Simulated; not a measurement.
Geometry relaxation, with input and output: C2H8AlN (part 1 of 2)

The run: geometry relaxation of C2H8AlN. Method and program: RKS PBE-D4/pcseg-2.

Figures and captions count atoms from 1; the log counts them from 0 in places.

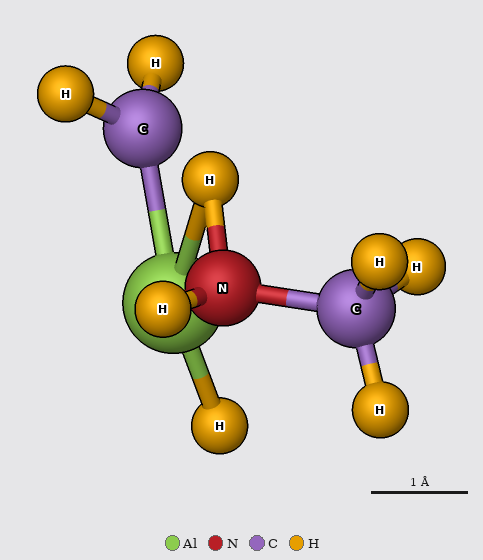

*The structure as given in the input (ball-and-stick view, seen at a tilt). Sticks mark near contacts.*

Bond lengths as drawn: Al–C 1.85 Å, Al–H 1.58 to 1.88 Å, Al–N 1.94 Å, C–H 1.09 to 1.10 Å, C–N 1.46 Å and H–N 1.01 to 1.27 Å.

## Input
```yaml
crystal:
  periodic: [false, false, false]
  atoms:
    - {symbol: Al, position_ang: [-1.157127, 0.192167, 0.877431]}
    - {symbol: N, position_ang: [0.539083, -0.528406, 0.267772]}
    - {symbol: C, position_ang: [0.589813, -1.260799, -0.990452]}
    - {symbol: C, position_ang: [-0.448208, 1.878459, 0.581920]}
    - {symbol: H, position_ang: [0.449549, 0.713148, 0.041245]}
    - {symbol: H, position_ang: [-2.410367, -0.777873, 0.868377]}
    - {symbol: H, position_ang: [1.264855, -0.830922, 0.905340]}
    - {symbol: H, position_ang: [-0.072055, -0.769787, -1.711623]}
    - {symbol: H, position_ang: [1.596526, -1.259710, -1.417158]}
    - {symbol: H, position_ang: [0.254602, -2.296249, -0.886944]}
    - {symbol: H, position_ang: [-1.008515, 2.755852, 0.262313]}
    - {symbol: H, position_ang: [0.401943, 2.184220, 1.201779]}
basis:
  gaussian: {orbitals: pcseg-2}
hamiltonian: {xc: pbe, dispersion: d4}
relax: {f_tol: 0.03, max_steps: 60, escape_saddle: false}
```

Hardware: 4 threads of Intel Xeon @ 2.50GHz, 180 GiB of memory available, shared host.

Command:
```bash
dft run in.yaml --threads 4 --pin off --events-out ev --progress --plain --max-ram 9574MiB
```

## The program's output
```
Functional definition: PBE
  name "PBE"
  cite "Perdew, Burke & Ernzerhof, Phys. Rev. Lett. 77, 3865 (1996) doi:10.1103/PhysRevLett.77.3865"
  parent pbe
  parameter kappa = 0.804
  parameter beta = 0.06672455060314922
  exchange = pbe_x(kappa = kappa, mu = beta*pi^2/3)
  correlation = pbe_c(beta = beta)
1148 factors; their error is unknown
mean field evaluation 1: about -10259.5299 eV, gradient 9.9e1 eV
mean field evaluation 2: about -10168.9740 eV, gradient 1.8e2 eV
mean field evaluation 4: about -10281.6012 eV, gradient 2.0e1 eV
mean field evaluation 8: about -10282.5792 eV, gradient 2.4e-1 eV
mean field evaluation 16: about -10282.5176 eV, gradient 1.1e-2 eV
mean field -10282.51760027 eV, -377.8755520691 hartree, gradient 4.5e-5 eV, S^2 0.000000; 0 other end points of the search recorded, 0 dependent functions left out
the calculation of the forces begins
reference -10282.51765869 eV, -377.8755542161 hartree; 20, 20 occupied and 216, 216 virtual orbitals, 1148 factors
relax step   1: F+E_penalty+E_count = -10282.72806473 eV  Δ(F+E_penalty+E_count) = +0.000e0 eV  max|allowed force component| = 2.643e-1 eV/Å  Δτ_max = 0.0000 Å  (31 SCF iters, accepted)
these checks for a lower state are left out or cut short: starts, cluster_reference, orbital_swaps, neighbouring_geometries, increment
1148 factors; their error is unknown
mean field -10282.53007720 eV, -377.8760105878 hartree, gradient 1.4e-5 eV, S^2 0.000000; 0 other end points of the search recorded, 0 dependent functions left out
[... from here on the field's lines of each further geometry are left out, up to the last ...]
relax step   2: F+E_penalty+E_count = -10282.73978289 eV  Δ(F+E_penalty+E_count) = -1.172e-2 eV  max|allowed force component| = 1.403e-1 eV/Å  Δτ_max = 0.0217 Å  (34 SCF iters, accepted)
relax step   3: F+E_penalty+E_count = -10282.74196758 eV  Δ(F+E_penalty+E_count) = -2.185e-3 eV  max|allowed force component| = 4.795e-2 eV/Å  Δτ_max = 0.0190 Å  (34 SCF iters, accepted)
relax step   4: F+E_penalty+E_count = -10282.74233490 eV  Δ(F+E_penalty+E_count) = -3.673e-4 eV  max|allowed force component| = 5.104e-2 eV/Å  Δτ_max = 0.0074 Å  (34 SCF iters, accepted)
relax step   5: F+E_penalty+E_count = -10282.74332921 eV  Δ(F+E_penalty+E_count) = -9.943e-4 eV  max|allowed force component| = 1.189e-1 eV/Å  Δτ_max = 0.0186 Å  (34 SCF iters, accepted)
relax step   6: F+E_penalty+E_count = -10282.74482533 eV  Δ(F+E_penalty+E_count) = -1.496e-3 eV  max|allowed force component| = 2.166e-1 eV/Å  Δτ_max = 0.0149 Å  (34 SCF iters, accepted)
relax step   7: F+E_penalty+E_count = -10282.74776866 eV  Δ(F+E_penalty+E_count) = -2.943e-3 eV  max|allowed force component| = 3.219e-1 eV/Å  Δτ_max = 0.0164 Å  (33 SCF iters, accepted)
relax step   8: F+E_penalty+E_count = -10282.75399696 eV  Δ(F+E_penalty+E_count) = -6.228e-3 eV  max|allowed force component| = 4.696e-1 eV/Å  Δτ_max = 0.0236 Å  (33 SCF iters, accepted)
relax step   9: F+E_penalty+E_count = -10282.76678181 eV  Δ(F+E_penalty+E_count) = -1.278e-2 eV  max|allowed force component| = 6.671e-1 eV/Å  Δτ_max = 0.0350 Å  (33 SCF iters, accepted)
relax step  10: F+E_penalty+E_count = -10282.79161569 eV  Δ(F+E_penalty+E_count) = -2.483e-2 eV  max|allowed force component| = 9.118e-1 eV/Å  Δτ_max = 0.0509 Å  (33 SCF iters, accepted)
relax step  11: F+E_penalty+E_count = -10282.83569544 eV  Δ(F+E_penalty+E_count) = -4.408e-2 eV  max|allowed force component| = 1.170e0 eV/Å  Δτ_max = 0.0724 Å  (32 SCF iters, accepted)
relax step  12: F+E_penalty+E_count = -10282.90393337 eV  Δ(F+E_penalty+E_count) = -6.824e-2 eV  max|allowed force component| = 1.364e0 eV/Å  Δτ_max = 0.0971 Å  (32 SCF iters, accepted)
relax step  13: F+E_penalty+E_count = -10282.99213539 eV  Δ(F+E_penalty+E_count) = -8.820e-2 eV  max|allowed force component| = 1.402e0 eV/Å  Δτ_max = 0.1170 Å  (32 SCF iters, accepted)
relax step  14: F+E_penalty+E_count = -10283.14381057 eV  Δ(F+E_penalty+E_count) = -1.517e-1 eV  max|allowed force component| = 1.117e0 eV/Å  Δτ_max = 0.1946 Å  (33 SCF iters, accepted)
relax step  15: F+E_penalty+E_count = -10283.24542523 eV  Δ(F+E_penalty+E_count) = -1.016e-1 eV  max|allowed force component| = 5.468e-1 eV/Å  Δτ_max = 0.1999 Å  (31 SCF iters, accepted)
relax step  16: F+E_penalty+E_count = -10283.27716690 eV  Δ(F+E_penalty+E_count) = -3.174e-2 eV  max|allowed force component| = 5.291e-1 eV/Å  Δτ_max = 0.2000 Å  (34 SCF iters, accepted)
relax step  17: F+E_penalty+E_count = -10283.28624203 eV  Δ(F+E_penalty+E_count) = -9.075e-3 eV  max|allowed force component| = 8.050e-1 eV/Å  Δτ_max = 0.1142 Å  (31 SCF iters, accepted)
relax step  18: F+E_penalty+E_count = -10283.31715048 eV  Δ(F+E_penalty+E_count) = -3.091e-2 eV  max|allowed force component| = 1.624e-1 eV/Å  Δτ_max = 0.0746 Å  (33 SCF iters, accepted)
relax step  19: F+E_penalty+E_count = -10283.30404256 eV  Δ(F+E_penalty+E_count) = +1.311e-2 eV  max|allowed force component| = 3.328e-1 eV/Å  Δτ_max = 0.1008 Å  (32 SCF iters, rejected (line search))
relax step  20: F+E_penalty+E_count = -10283.32143853 eV  Δ(F+E_penalty+E_count) = -4.288e-3 eV  max|allowed force component| = 7.781e-2 eV/Å  Δτ_max = 0.0489 Å  (32 SCF iters, accepted)
relax step  21: F+E_penalty+E_count = -10283.32140406 eV  Δ(F+E_penalty+E_count) = +3.447e-5 eV  max|allowed force component| = 1.965e-1 eV/Å  Δτ_max = 0.0797 Å  (31 SCF iters, rejected (line search))
relax step  22: F+E_penalty+E_count = -10283.32427544 eV  Δ(F+E_penalty+E_count) = -2.837e-3 eV  max|allowed force component| = 3.455e-2 eV/Å  Δτ_max = 0.0398 Å  (32 SCF iters, accepted)
relax step  23: F+E_penalty+E_count = -10283.32604272 eV  Δ(F+E_penalty+E_count) = -1.767e-3 eV  max|allowed force component| = 4.565e-2 eV/Å  Δτ_max = 0.0499 Å  (32 SCF iters, accepted)
relax step  24: F+E_penalty+E_count = -10283.32441606 eV  Δ(F+E_penalty+E_count) = +1.627e-3 eV  max|allowed force component| = 1.928e-1 eV/Å  Δτ_max = 0.0749 Å  (32 SCF iters, rejected (line search))
relax step  25: F+E_penalty+E_count = -10283.32720172 eV  Δ(F+E_penalty+E_count) = -1.159e-3 eV  max|allowed force component| = 1.164e-2 eV/Å  Δτ_max = 0.0373 Å  (32 SCF iters, accepted)
relax step  26: F+E_penalty+E_count = -10283.32784099 eV  Δ(F+E_penalty+E_count) = -6.393e-4 eV  max|allowed force component| = 1.407e-2 eV/Å  Δτ_max = 0.0372 Å  (32 SCF iters, accepted)
relax step  27: F+E_penalty+E_count = -10283.32848069 eV  Δ(F+E_penalty+E_count) = -6.397e-4 eV  max|allowed force component| = 3.380e-2 eV/Å  Δτ_max = 0.0549 Å  (32 SCF iters, accepted)
relax step  28: F+E_penalty+E_count = -10283.32877113 eV  Δ(F+E_penalty+E_count) = -2.904e-4 eV  max|allowed force component| = 5.777e-2 eV/Å  Δτ_max = 0.0616 Å  (32 SCF iters, accepted)
relax step  29: F+E_penalty+E_count = -10283.32589451 eV  Δ(F+E_penalty+E_count) = +2.877e-3 eV  max|allowed force component| = 1.016e-1 eV/Å  Δτ_max = 0.0852 Å  (32 SCF iters, rejected (line search))
relax step  30: F+E_penalty+E_count = -10283.32921338 eV  Δ(F+E_penalty+E_count) = -4.422e-4 eV  max|allowed force component| = 3.831e-2 eV/Å  Δτ_max = 0.0417 Å  (32 SCF iters, accepted)
relax step  31: F+E_penalty+E_count = -10283.32940081 eV  Δ(F+E_penalty+E_count) = -1.874e-4 eV  max|allowed force component| = 3.126e-2 eV/Å  Δτ_max = 0.0308 Å  (32 SCF iters, accepted)
the calculation of the forces begins
reference -10283.12772446 eV, -377.8979737198 hartree; 20, 20 occupied and 216, 216 virtual orbitals, 1148 factors
relax step  32: F+E_penalty+E_count = -10283.32952739 eV  Δ(F+E_penalty+E_count) = -1.266e-4 eV  max|allowed force component| = 2.588e-2 eV/Å  Δτ_max = 0.0086 Å  (33 SCF iters, accepted)
1148 factors; their error is unknown
mean field evaluation 256: about -10283.1789 eV, gradient 1.7e0 eV
```

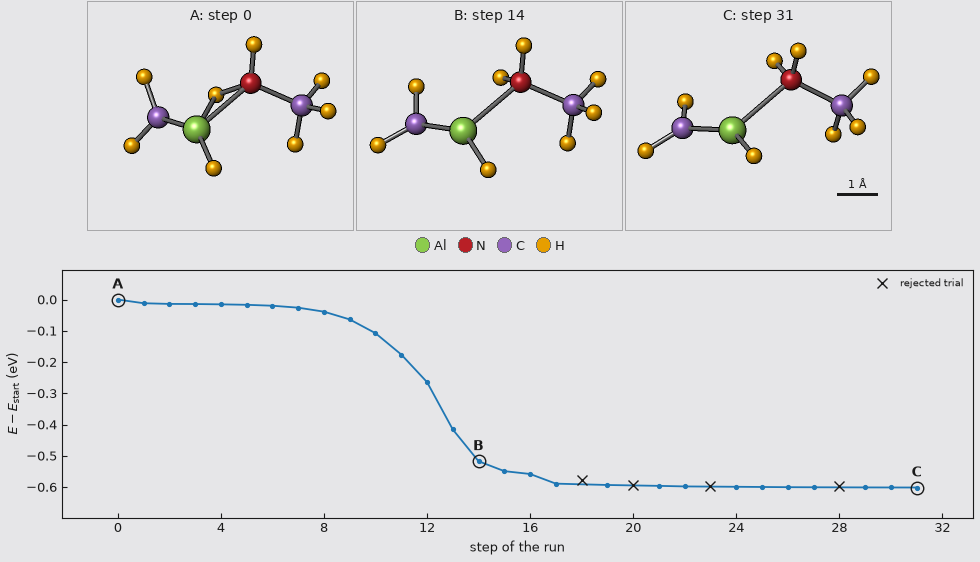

*Frames of the relaxation (ball-and-stick view, seen at a tilt) above the curves, on which the letters mark them (the first geometry is step 0 here and step 1 in the log).*

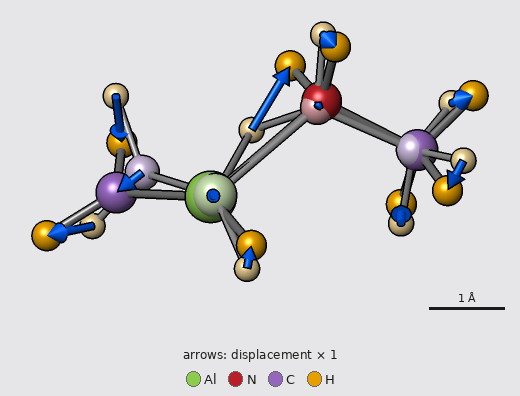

*Start (faint) and end (solid) with the displacements as blue arrows, at true length (ball-and-stick view, seen at a tilt). The two geometries are laid on each other by the best rigid fit.*

The energy falls by 0.601 eV in 31 geometry steps. The largest force component goes from 0.26 to 0.026 eV/Å. The line search rejected the trial steps at points 18, 20, 23, 28 (counted from 0) and went back. The atom that moves furthest after the best rigid fit is H5 (1.00 Å). By element the largest moves are H 1.00 Å, C 0.44 Å, Al 0.19 Å, N 0.11 Å. Among the contacts that change: Al1–H5 1.885 → 2.480 Å, N2–H5 1.265 → 1.025 Å, Al1–N2 1.941 → 2.043 Å, Al1–C4 1.853 → 1.815 Å. Among the angles that change: Al1–N2–H5 68.3° → 102.7°, N2–Al1–C4 87.3° → 106.0°, N2–Al1–H6 117.5° → 104.6°. (Atoms are counted from 1 in the order of the input.)

```
mean field -10283.12766546 eV, -377.8979715515 hartree, gradient 2.6e-5 eV, S^2 0.000000; 1 other end points of the search recorded, 0 dependent functions left out
the calculation of the forces begins
reference -10283.12772446 eV, -377.8979737198 hartree; 20, 20 occupied and 216, 216 virtual orbitals, 1148 factors
Total energy: -10283.32958639 eV, -377.9053920088 hartree
Atom 0 at    -1.086075     0.347866     0.806285 Å, force     0.006480     0.016649    -0.004699 eV/Å
Atom 1 at     0.655676    -0.554958     0.236150 Å, force     0.010970    -0.014813    -0.004800 eV/Å
Atom 2 at     0.603522    -1.267949    -1.069994 Å, force    -0.023353     0.012007    -0.007643 eV/Å
Atom 3 at    -0.785304     2.134230     0.687370 Å, force     0.006190     0.015301    -0.007328 eV/Å
Atom 4 at     1.311506     0.231568     0.184576 Å, force    -0.004117    -0.005566     0.000236 eV/Å
Atom 5 at    -2.099151    -0.855369     1.057282 Å, force    -0.002415    -0.004200     0.002881 eV/Å
Atom 6 at     1.017401    -1.183624     0.958865 Å, force    -0.006541     0.007221    -0.011442 eV/Å
Atom 7 at     0.277029    -0.555415    -1.837605 Å, force     0.010932    -0.023793     0.025876 eV/Å
Atom 8 at     1.577714    -1.692567    -1.349306 Å, force    -0.005373     0.003569     0.001519 eV/Å
Atom 9 at    -0.140331    -2.071322    -1.003813 Å, force     0.018676     0.019175    -0.002036 eV/Å
Atom 10 at    -1.521415     2.909636     0.916302 Å, force     0.014096    -0.011714    -0.000732 eV/Å
Atom 11 at     0.189529     2.558004     0.413887 Å, force    -0.025545    -0.013836     0.008166 eV/Å
Dipole moment:     0.876759    -0.965982    -0.324964 e Å
```

## Trajectory as extended XYZ (Å, eV, eV/Å), 32 frames, from step=1 to step=32
```
12
Properties=species:S:1:pos:R:3:forces:R:3 step=1 energy=-10282.72806
Al   -1.1571    0.1922    0.8774   -0.1791  -0.0818   0.1525
N     0.5391   -0.5284    0.2678   -0.0964   0.0277   0.0635
C     0.5898   -1.2608   -0.9905    0.0186  -0.0811  -0.0889
C    -0.4482    1.8785    0.5819   -0.0203   0.0593  -0.0871
H     0.4495    0.7131    0.0412    0.0548   0.1082  -0.0406
H    -2.4104   -0.7779    0.8684   -0.0944  -0.0647  -0.0268
H     1.2649   -0.8309    0.9053    0.2643  -0.0994   0.2314
H    -0.0721   -0.7698   -1.7116   -0.1397   0.0966  -0.1530
H     1.5965   -1.2597   -1.4172    0.2101  -0.0090  -0.1044
H     0.2546   -2.2962   -0.8869   -0.0683  -0.2075   0.0012
H    -1.0085    2.7559    0.2623   -0.1125   0.1757  -0.0465
H     0.4019    2.1842    1.2018    0.1628   0.0760   0.0986
12
Properties=species:S:1:pos:R:3:forces:R:3 step=2 energy=-10282.73978
Al   -1.1574    0.1933    0.8898   -0.1403  -0.0494   0.0769
N     0.5420   -0.5358    0.2738    0.0029   0.0474   0.0580
C     0.5921   -1.2661   -0.9939    0.0049  -0.0413  -0.0815
C    -0.4539    1.8878    0.5835    0.0440   0.0146  -0.0068
H     0.4535    0.7129    0.0501    0.0321   0.0035  -0.0666
H    -2.4184   -0.7782    0.8623   -0.0191  -0.0058  -0.0149
H     1.2731   -0.8421    0.9132    0.0775  -0.0287   0.0580
H    -0.0715   -0.7677   -1.7158   -0.0408   0.0340  -0.0335
H     1.6029   -1.2660   -1.4237    0.0632   0.0015  -0.0210
H     0.2523   -2.3056   -0.8973   -0.0206  -0.0555   0.0151
H    -1.0235    2.7663    0.2678   -0.0387   0.0420  -0.0179
H     0.4088    2.2014    1.1903    0.0348   0.0376   0.0343
12
Properties=species:S:1:pos:R:3:forces:R:3 step=3 energy=-10282.74197
Al   -1.1591    0.1931    0.8981   -0.0479  -0.0072   0.0078
N     0.5460   -0.5362    0.2751    0.0401  -0.0033  -0.0059
C     0.5922   -1.2706   -0.9957   -0.0054  -0.0327  -0.0332
C    -0.4506    1.8898    0.5866    0.0360   0.0394   0.0083
H     0.4569    0.7122    0.0409    0.0044  -0.0092   0.0380
H    -2.4261   -0.7741    0.8512    0.0136   0.0051  -0.0055
H     1.2846   -0.8391    0.9125   -0.0171   0.0096  -0.0275
H    -0.0768   -0.7715   -1.7160    0.0122  -0.0062   0.0188
H     1.6039   -1.2705   -1.4300   -0.0186   0.0036   0.0163
H     0.2518   -2.3121   -0.8946    0.0079   0.0195   0.0021
H    -1.0267    2.7658    0.2677   -0.0094  -0.0120   0.0067
H     0.4039    2.2132    1.2042   -0.0158  -0.0067  -0.0260
12
Properties=species:S:1:pos:R:3:forces:R:3 step=4 energy=-10282.74234
Al   -1.1599    0.1936    0.8996   -0.0123   0.0092  -0.0018
N     0.5471   -0.5365    0.2753    0.0132   0.0312  -0.0053
C     0.5915   -1.2717   -0.9956   -0.0012  -0.0037  -0.0118
C    -0.4510    1.8913    0.5874    0.0150   0.0077   0.0169
H     0.4581    0.7123    0.0454    0.0066  -0.0510   0.0057
H    -2.4249   -0.7745    0.8441    0.0037   0.0026  -0.0032
H     1.2863   -0.8400    0.9112   -0.0093   0.0064  -0.0121
H    -0.0777   -0.7720   -1.7147    0.0054  -0.0047   0.0082
H     1.6029   -1.2714   -1.4297   -0.0083   0.0007   0.0057
H     0.2513   -2.3127   -0.8935    0.0025   0.0100   0.0045
H    -1.0309    2.7662    0.2724   -0.0051  -0.0097   0.0015
H     0.4073    2.2155    1.1981   -0.0103   0.0014  -0.0082
12
Properties=species:S:1:pos:R:3:forces:R:3 step=5 energy=-10282.74333
Al   -1.1588    0.1956    0.9026    0.0008   0.0211   0.0059
N     0.5505   -0.5364    0.2753    0.0004   0.0665   0.0094
C     0.5898   -1.2728   -0.9955    0.0063   0.0078   0.0164
C    -0.4503    1.8930    0.5917   -0.0432  -0.0008   0.0188
H     0.4594    0.7034    0.0499    0.0748  -0.1189  -0.0168
H    -2.4220   -0.7703    0.8262   -0.0148  -0.0118  -0.0017
H     1.2931   -0.8395    0.9080   -0.0288   0.0240  -0.0183
H    -0.0809   -0.7728   -1.7121   -0.0006  -0.0043  -0.0019
H     1.6004   -1.2737   -1.4299   -0.0001  -0.0061  -0.0127
H     0.2487   -2.3126   -0.8881    0.0008   0.0035  -0.0047
H    -1.0409    2.7615    0.2804   -0.0105   0.0140   0.0024
H     0.4112    2.2247    1.1916    0.0148   0.0051   0.0033
12
Properties=species:S:1:pos:R:3:forces:R:3 step=6 energy=-10282.74482
Al   -1.1605    0.1970    0.9023    0.0121   0.0399   0.0000
N     0.5514   -0.5350    0.2746   -0.0261   0.1328  -0.0392
C     0.5901   -1.2748   -0.9949    0.0066   0.0238   0.0160
C    -0.4523    1.8955    0.5940   -0.0714   0.0100   0.0259
H     0.4648    0.7006    0.0489    0.0765  -0.2166  -0.0110
H    -2.4234   -0.7702    0.8177   -0.0035  -0.0037  -0.0011
H     1.2937   -0.8363    0.9070   -0.0019   0.0152   0.0079
H    -0.0813   -0.7766   -1.7117   -0.0033  -0.0026  -0.0038
H     1.6001   -1.2768   -1.4306    0.0032  -0.0040  -0.0092
H     0.2492   -2.3141   -0.8848   -0.0016  -0.0010   0.0036
H    -1.0481    2.7649    0.2930    0.0042   0.0033   0.0077
H     0.4164    2.2259    1.1845    0.0052   0.0029   0.0030
12
Properties=species:S:1:pos:R:3:forces:R:3 step=7 energy=-10282.74777
Al   -1.1619    0.1998    0.9018    0.0156   0.0585   0.0016
N     0.5524   -0.5341    0.2733   -0.0468   0.2120  -0.0601
C     0.5903   -1.2772   -0.9947    0.0083   0.0348   0.0165
C    -0.4551    1.8992    0.5967   -0.1031   0.0104   0.0363
H     0.4696    0.6943    0.0486    0.1084  -0.3219  -0.0151
H    -2.4229   -0.7688    0.8077   -0.0041  -0.0046  -0.0021
H     1.2954   -0.8334    0.9053    0.0070   0.0172   0.0198
H    -0.0823   -0.7812   -1.7115   -0.0064  -0.0016  -0.0067
H     1.5997   -1.2799   -1.4312    0.0085  -0.0043  -0.0121
H     0.2500   -2.3159   -0.8805   -0.0039  -0.0045   0.0078
H    -1.0556    2.7695    0.3068    0.0087   0.0014   0.0114
H     0.4206    2.2277    1.1777    0.0078   0.0027   0.0027
12
Properties=species:S:1:pos:R:3:forces:R:3 step=8 energy=-10282.75400
Al   -1.1645    0.2036    0.9017    0.0223   0.0836   0.0020
N     0.5537   -0.5326    0.2716   -0.0678   0.3161  -0.0855
C     0.5905   -1.2801   -0.9943    0.0118   0.0490   0.0201
C    -0.4595    1.9041    0.6005   -0.1466   0.0162   0.0510
H     0.4763    0.6851    0.0481    0.1536  -0.4696  -0.0198
H    -2.4224   -0.7671    0.7934   -0.0048  -0.0050  -0.0022
H     1.2977   -0.8292    0.9034    0.0115   0.0226   0.0294
H    -0.0836   -0.7870   -1.7111   -0.0093  -0.0016  -0.0092
H     1.5994   -1.2836   -1.4314    0.0129  -0.0058  -0.0168
H     0.2512   -2.3181   -0.8745   -0.0058  -0.0064   0.0118
H    -1.0663    2.7756    0.3269    0.0170  -0.0016   0.0185
H     0.4277    2.2295    1.1658    0.0053   0.0026   0.0007
12
Properties=species:S:1:pos:R:3:forces:R:3 step=9 energy=-10282.76678
Al   -1.1680    0.2092    0.9012    0.0307   0.1163   0.0026
N     0.5557   -0.5309    0.2692   -0.0994   0.4588  -0.1195
C     0.5911   -1.2845   -0.9940    0.0167   0.0701   0.0266
C    -0.4662    1.9115    0.6058   -0.2030   0.0239   0.0740
H     0.4863    0.6717    0.0473    0.2175  -0.6671  -0.0262
H    -2.4218   -0.7642    0.7737   -0.0049  -0.0054  -0.0019
H     1.3009   -0.8239    0.9007    0.0163   0.0312   0.0423
H    -0.0847   -0.7950   -1.7110   -0.0134  -0.0020  -0.0132
H     1.5994   -1.2896   -1.4315    0.0188  -0.0085  -0.0240
H     0.2525   -2.3213   -0.8662   -0.0082  -0.0088   0.0172
H    -1.0821    2.7847    0.3568    0.0329  -0.0099   0.0280
H     0.4371    2.2324    1.1480   -0.0040   0.0014  -0.0059
```

The PBE-D4/pcseg-2 relaxation behind this (12 atoms in its input) took 2.4 min on 4 threads of Intel Xeon at 2.5 GHz. The machine was shared, so the time is rough. The program was a development build.
